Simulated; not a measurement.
# Real and imaginary parts of ε for MoS₂

MoS₂ (space group P6₃/mmc, No. 194), a = 3.169 Å and c = 12.324 Å. The run used PBE, from independent transitions between the bands, on a mesh of 12 × 12 × 3 k-points with the bands interpolated in between, with Gaussian lines of 0.17 eV full width.

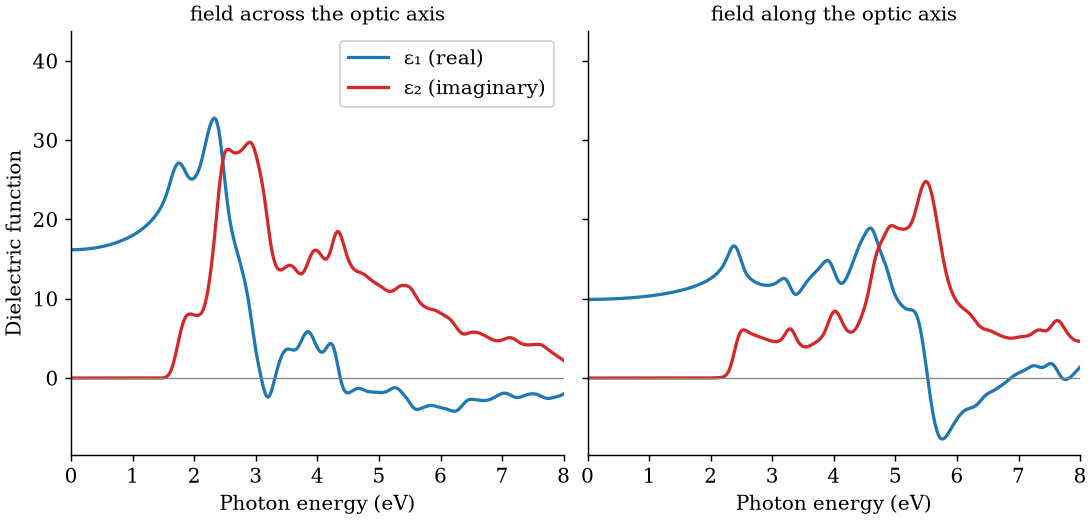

The curve of ε₁ starts from ε∞ = 16.18 with the field across the optic axis, which gives a refractive index of 4.02 for light well below the gap. ε₂ is largest at 2.9 eV, where it reaches 29.8, with a further clear peak at 4.3 eV. ε₁ first turns negative at 3.1 eV. With the field along the optic axis, ε₁ starts from 9.92 (an index of 3.15). ε₂ is largest at 5.5 eV, where it reaches 24.8, with further clear peaks at 3.3, 4.0 and 7.6 eV. ε₁ first turns negative at 5.5 eV. The smallest vertical gap is 1.65 eV.

Local fields are left out. The smallest gap of all, 0.89 eV, is indirect; the weak absorption that sets in there needs phonons and is missing here. PBE as a rule gives too small gaps, so direct absorption probably starts at a higher energy in the real crystal.

Values given without a source come from calculations.

Measured cost: 84 s on 4 threads of AMD EPYC (Zen 3), shared host (SCF, optical response and bands, PBE, MoS2, 6 atoms, k-mesh 8×8×2, cutoff 420 eV, dense mesh 12×12×3).
